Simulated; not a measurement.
# Electron bands of WS₂, by element

A single layer of WS₂ with a hexagonal cell, 3.2 Å from its lowest to its highest nuclei; a = 3.153 Å in the plane. Calculated with the PBE functional and spin–orbit coupling (a plane-wave cutoff of 420 eV and 18 × 18 × 1 k-points). The size of the dots shows how much of each state lies on each element, as shares of the weight projected on atoms.

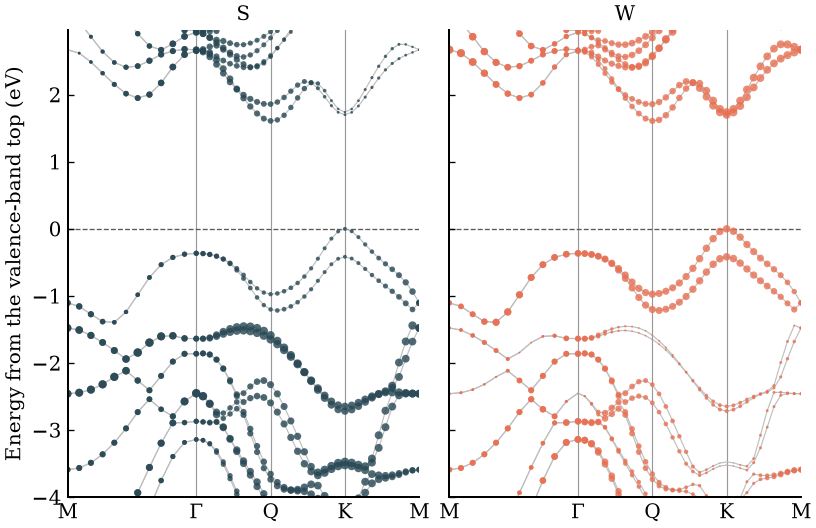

At the valence-band top, at K, 78 % of the weight lies on W and 22 % on S. At the conduction-band bottom, at Q, 54 % of the weight lies on W and 46 % on S. On the lines shown, the highest filled state is at K, the lowest empty one at Q. That makes an indirect gap of 1.61 eV. Vertical transitions start at 1.70 eV, at K. Gaps from PBE tend to fall short of measured ones, often by a third or more.

Measured cost: 62 s on 4 threads of Intel Xeon at 2.50GHz (Skylake/Cascade Lake), shared host (SCF and bands, PBE, spin-orbit, WS2, 3 atoms, k-mesh 18×18×1, cutoff 420 eV).
